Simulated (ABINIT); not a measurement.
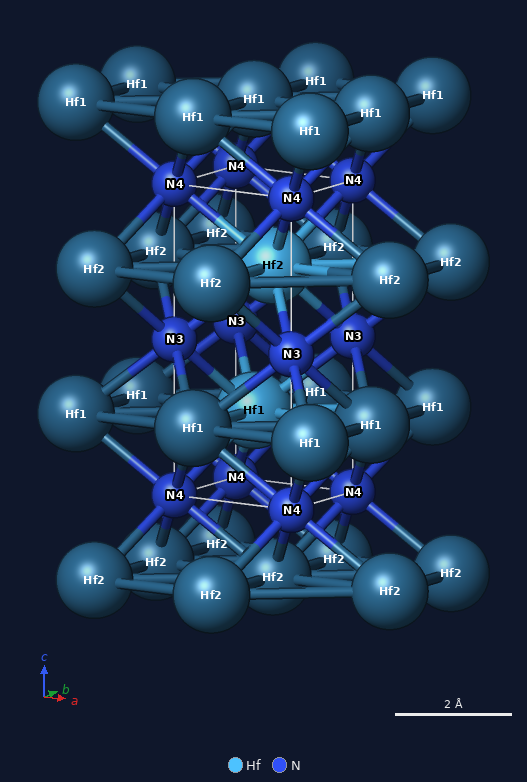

The starting structure (ball-and-stick view of the cell of the calculation, seen slightly off an axis; neighbours outside the cell are drawn fainter; atoms are numbered from 1 in the order of the input). An atom can appear more than once, as a periodic image.

## Run report: HfN, geometry relaxation (part 1 of 3)

HfN (P6₃/mmc, 4 atoms in the cell), computed with Kohn-Sham DFT of a periodic cell, PBEsol, PseudoDojo NC SR PBEsol v0.4.1 standard, no spin polarisation (ABINIT 10.8.3).

The structure derives from a Materials Project entry.

The program's output
```
.Version 10.8.3 of ABINIT
 Symmetries : space group P6_3/m m c (#194); Bravais hP (primitive hexag.)
================================================================================
 Values of the parameters that define the memory need of the present run
     intxc =       0    ionmov =       2      iscf =       7    lmnmax =       8
     lnmax =       8     mgfft =      72  mpssoang =       4    mqgrid =    3226
     natom =       4  nloc_mem =       1    nspden =       1   nspinor =       1
    nsppol =       1      nsym =      24    n1xccc =    2501    ntypat =       2
    occopt =       3   xclevel =       2
       mpw =        5116          nfft =      115200          nkpt =          42
================================================================================
================================================================================

--------------------------------------------------------------------------------
------------- Echo of variables that govern the present computation ------------
--------------------------------------------------------------------------------
 -outvars: echo values of preprocessed input variables --------
            acell      5.9222278652E+00  5.9222278652E+00  1.0236207478E+01 Bohr
              amu      1.78490000E+02  1.40067400E+01
          chkprim           0
      chksymtnons           0
          dilatmx      1.08000000E+00
             ecut      4.20000000E+01 Hartree
           ecutsm      5.00000000E-01 Hartree
           ionmov           2
              ixc     -116133
         kptrlatt       10    0    0      0   10    0      0    0    5
          kptrlen      5.11810374E+01
            natom           4
            nband          21
            ngfft          40      40      72
             nkpt          42
            nstep         100
             nsym          24
            ntime          60
           ntypat           2
           occopt           3
          optcell           2
           prtden           0
        prtebands           0
           prteig           0
            prtwf           0
            rprim      1.0000000000E+00  0.0000000000E+00  0.0000000000E+00
                      -5.0000000000E-01  8.6602540380E-01  0.0000000000E+00
                       0.0000000000E+00  0.0000000000E+00  1.0000000000E+00
          spgroup         194
           tolmxf      1.00000000E-04
           tolsym      1.00000000E-06
           tolvrs      1.00000000E-10
           tsmear      1.83747000E-03 Hartree
            typat      1  1  2  2
           xangst     -5.3419797728E-17  1.8093626401E+00  1.3541919300E+00
                       1.5669540109E+00  9.0468132005E-01  4.0625757900E+00
                       0.0000000000E+00  0.0000000000E+00  2.7083838600E+00
                       0.0000000000E+00  0.0000000000E+00  0.0000000000E+00
            xcart     -1.0094878741E-16  3.4191998522E+00  2.5590518696E+00
                       2.9611139326E+00  1.7095999261E+00  7.6771556088E+00
                       0.0000000000E+00  0.0000000000E+00  5.1181037392E+00
                       0.0000000000E+00  0.0000000000E+00  0.0000000000E+00
             xred      3.3333333333E-01  6.6666666667E-01  2.5000000000E-01
                       6.6666666667E-01  3.3333333333E-01  7.5000000000E-01
                       0.0000000000E+00  0.0000000000E+00  5.0000000000E-01
                       0.0000000000E+00  0.0000000000E+00  0.0000000000E+00
            znucl       72.00000    7.00000

================================================================================

 chkinp: Checking input parameters for consistency.

================================================================================
== DATASET  1 ==================================================================

--- !DatasetInfo
iteration_state: {dtset: 1, }
dimensions: {natom: 4, nkpt: 42, mband: 21, nsppol: 1, nspinor: 1, nspden: 1, mpw: 5116, }
cutoff_energies: {ecut:  42.0, pawecutdg:  -1.0, }
electrons: {nelect:   3.40000000E+01, charge:   0.00000000E+00, occopt:   3.00000000E+00, tsmear:   1.83747000E-03, }
meta: {optdriver: 0, ionmov: 2, optcell: 2, iscf: 7, paral_kgb: 0, }
...

 Real(R)+Recip(G) space primitive vectors, cartesian coordinates (Bohr,Bohr^-1):
 R(1)=  5.9222279  0.0000000  0.0000000  G(1)=  0.1688554  0.0974887  0.0000000
 R(2)= -2.9611139  5.1287998  0.0000000  G(2)=  0.0000000  0.1949774  0.0000000
 R(3)=  0.0000000  0.0000000 10.2362075  G(3)=  0.0000000  0.0000000  0.0976924
 Unit cell volume ucvol=  3.1091376E+02 bohr^3
 Angles (23,13,12)=  9.00000000E+01  9.00000000E+01  1.20000000E+02 degrees

 getcut: wavevector=  0.0000  0.0000  0.0000  ngfft=  40  40  72
         ecut(hartree)=     48.989   => boxcut(ratio)=   2.14369

--- Pseudopotential description ------------------------------------------------
- pspini: atom type   1  psp file is ./Hf.upf
12 -116133 3 -1 1656                          pspcod,pspxc,lmax,lloc,mmax
     nproj     2     2     2     2

- pspini: atom type   2  psp file is ./N.upf
12 -116133 1 -1 1058                          pspcod,pspxc,lmax,lloc,mmax
     nproj     2     2     0     0

   1.85340068E+03                                ecore*ucvol(ha*bohr**3)
--------------------------------------------------------------------------------

================================================================================

=== [ionmov= 2] Broyden-Fletcher-Goldfarb-Shanno method (forces)
================================================================================

--- Iteration: ( 1/60) Internal Cycle: (1/1)
--------------------------------------------------------------------------------

---SELF-CONSISTENT-FIELD CONVERGENCE--------------------------------------------

--- !BeginCycle
iteration_state: {dtset: 1, itime: 1, icycle: 1, }
solver: {iscf: 7, nstep: 100, nline: 4, wfoptalg: 0, }
tolerances: {tolvrs: 1.00E-10, }
...

     iter   Etot(hartree)      deltaE(h)  residm     vres2
 ETOT  1  -133.37777068795    -1.334E+02 1.348E-01 1.943E+03
 ETOT  2  -133.22677788874     1.510E-01 4.615E-02 2.977E+03
 ETOT  3  -133.70695302922    -4.802E-01 1.255E-02 2.458E+01
 ETOT  4  -133.71134003543    -4.387E-03 4.344E-03 1.734E+00
 ETOT  5  -133.71158735629    -2.473E-04 2.260E-03 5.306E-04
 ETOT  6  -133.71158770376    -3.475E-07 3.947E-03 4.185E-04
 ETOT  7  -133.71158777976    -7.601E-08 1.387E-03 1.063E-05
 ETOT  8  -133.71158778110    -1.335E-09 1.653E-03 2.561E-08
 ETOT  9  -133.71158778112    -2.186E-11 1.490E-03 5.217E-09
 ETOT 10  -133.71158778112    -2.785E-12 1.632E-03 6.312E-11

 At SCF step   10       vres2   =  6.31E-11 < tolvrs=  1.00E-10 =>converged.

 Cartesian components of stress tensor (hartree/bohr^3)
  sigma(1 1)=  1.03279169E-04  sigma(3 2)=  0.00000000E+00
  sigma(2 2)=  1.03279168E-04  sigma(3 1)=  0.00000000E+00
  sigma(3 3)=  1.31485704E-04  sigma(2 1)=  0.00000000E+00

--- !ResultsGS
iteration_state: {dtset: 1, itime: 1, icycle: 1, }
comment   : Summary of ground state results
lattice_vectors:
- [  5.9222279,   0.0000000,   0.0000000, ]
- [ -2.9611139,   5.1287998,   0.0000000, ]
- [  0.0000000,   0.0000000,  10.2362075, ]
lattice_lengths: [   5.92223,    5.92223,   10.23621, ]
lattice_angles: [ 90.000,  90.000, 120.000, ] # degrees, (23, 13, 12)
lattice_volume:   3.1091376E+02
convergence: {deltae: -2.785E-12, res2:  6.312E-11, residm:  1.632E-03, diffor: null, }
etotal    :  -1.33711588E+02
entropy   :   0.00000000E+00
fermie    :   4.93689557E-01
cartesian_stress_tensor: # hartree/bohr^3
- [  1.03279169E-04,   0.00000000E+00,   0.00000000E+00, ]
- [  0.00000000E+00,   1.03279168E-04,   0.00000000E+00, ]
- [  0.00000000E+00,   0.00000000E+00,   1.31485704E-04, ]
pressure_GPa:  -3.3152E+00
xred      :
- [  3.3333E-01,   6.6667E-01,   2.5000E-01, Hf]
- [  6.6667E-01,   3.3333E-01,   7.5000E-01, Hf]
- [  0.0000E+00,   0.0000E+00,   5.0000E-01,  N]
- [  0.0000E+00,   0.0000E+00,   0.0000E+00,  N]
cartesian_forces: # hartree/bohr
- [  1.81867046E-28,   3.15002964E-28,   2.31197220E-31, ]
- [ -1.81867046E-28,  -3.15002964E-28,  -2.82574380E-31, ]
- [ -0.00000000E+00,  -0.00000000E+00,   2.56885800E-32, ]
- [ -0.00000000E+00,  -0.00000000E+00,   2.56885800E-32, ]
force_length_stats: {min:   2.56885800E-32, max:   3.63734202E-28, mean:   1.81879936E-28, }
...

 Integrated electronic density in atomic spheres:
 ------------------------------------------------
 Atom  Sphere_radius  Integrated_density
    1        2.00000          8.45706451
    2        2.00000          8.45706451
    3        2.00000          5.21762359
    4        2.00000          5.21762359

---OUTPUT-----------------------------------------------------------------------

 Cartesian coordinates (xcart) [bohr]
 -1.00948787407719E-16  3.41919985222334E+00  2.55905186961448E+00
  2.96111393258820E+00  1.70959992611167E+00  7.67715560884345E+00
  0.00000000000000E+00  0.00000000000000E+00  5.11810373922897E+00
  0.00000000000000E+00  0.00000000000000E+00  0.00000000000000E+00
 Reduced coordinates (xred)
  3.33333333333333E-01  6.66666666666666E-01  2.50000000000000E-01
  6.66666666666666E-01  3.33333333333333E-01  7.50000000000000E-01
  0.00000000000000E+00  0.00000000000000E+00  5.00000000000000E-01
  0.00000000000000E+00  0.00000000000000E+00  0.00000000000000E+00
 Cartesian forces (fcart) [Ha/bohr]; max,rms= 3.15003E-28 1.48494E-28 (free atoms)
  1.81867046284223E-28  3.15002964381095E-28  2.31197220322419E-31
 -1.81867046284223E-28 -3.15002964381095E-28 -2.82574380394068E-31
 -0.00000000000000E+00 -0.00000000000000E+00  2.56885800358244E-32
 -0.00000000000000E+00 -0.00000000000000E+00  2.56885800358244E-32
 Gradient of E wrt nuclear positions in reduced coordinates (gred)
 -1.07705808926175E-27 -1.07705808926175E-27 -2.36658271566304E-30
  1.07705808926175E-27  1.07705808926175E-27  2.89248998581038E-30
 -0.00000000000000E+00 -0.00000000000000E+00 -2.62953635073671E-31
 -0.00000000000000E+00 -0.00000000000000E+00 -2.62953635073671E-31
 Scale of Primitive Cell (acell) [bohr]
  5.92222786517641E+00  5.92222786517641E+00  1.02362074784579E+01
 Real space primitive translations (rprimd) [bohr]
  5.92222786517641E+00  0.00000000000000E+00  0.00000000000000E+00
 -2.96111393258820E+00  5.12879977833501E+00  0.00000000000000E+00
  0.00000000000000E+00  0.00000000000000E+00  1.02362074784579E+01
 Unitary Cell Volume (ucvol) [Bohr^3]=  3.10913756903016E+02
 Angles (23,13,12)= [degrees]
  9.00000000000000E+01  9.00000000000000E+01  1.19999999999554E+02
 Lengths [Bohr]
  5.92222786517641E+00  5.92222786525622E+00  1.02362074784579E+01
 Stress tensor in cartesian coordinates (strten) [Ha/bohr^3]
  1.03279168716806E-04  0.00000000000000E+00  0.00000000000000E+00
  0.00000000000000E+00  1.03279168024065E-04  0.00000000000000E+00
  0.00000000000000E+00  0.00000000000000E+00  1.31485703672968E-04
 Total energy (etotal) [Ha]= -1.33711587781122E+02

--- Iteration: ( 2/60) Internal Cycle: (1/1)
--------------------------------------------------------------------------------

---SELF-CONSISTENT-FIELD CONVERGENCE--------------------------------------------

--- !BeginCycle
iteration_state: {dtset: 1, itime: 2, icycle: 1, }
solver: {iscf: 7, nstep: 100, nline: 4, wfoptalg: 0, }
tolerances: {tolvrs: 1.00E-10, }
...

     iter   Etot(hartree)      deltaE(h)  residm     vres2
 ETOT  1  -133.71142389804    -1.337E+02 4.983E-01 3.380E+00
 ETOT  2  -133.71153869824    -1.148E-04 4.031E-03 1.519E+00
 ETOT  3  -133.71171138702    -1.727E-04 2.772E-02 5.620E-01
 ETOT  4  -133.71179902850    -8.764E-05 1.620E-03 1.135E-03
 ETOT  5  -133.71179921354    -1.850E-07 5.779E-03 2.753E-06
 ETOT  6  -133.71179921386    -3.108E-10 7.173E-04 3.793E-07
 ETOT  7  -133.71179921391    -5.909E-11 1.858E-03 1.739E-09
 ETOT  8  -133.71179921391    -6.821E-13 3.534E-04 2.126E-12

 At SCF step    8       vres2   =  2.13E-12 < tolvrs=  1.00E-10 =>converged.

 Cartesian components of stress tensor (hartree/bohr^3)
  sigma(1 1)=  1.31900895E-05  sigma(3 2)=  0.00000000E+00
  sigma(2 2)=  1.31900888E-05  sigma(3 1)=  0.00000000E+00
  sigma(3 3)=  2.93029705E-05  sigma(2 1)=  0.00000000E+00
```

Run time: the PBEsol cell relaxation behind this (4 atoms in its input) took 2.7 min of wall time on 4 MPI ranks of Arm Neoverse V2. The command was `mpirun --bind-to none -np 4 abinit run.abi > log 2>&1`. The host was shared with other jobs.
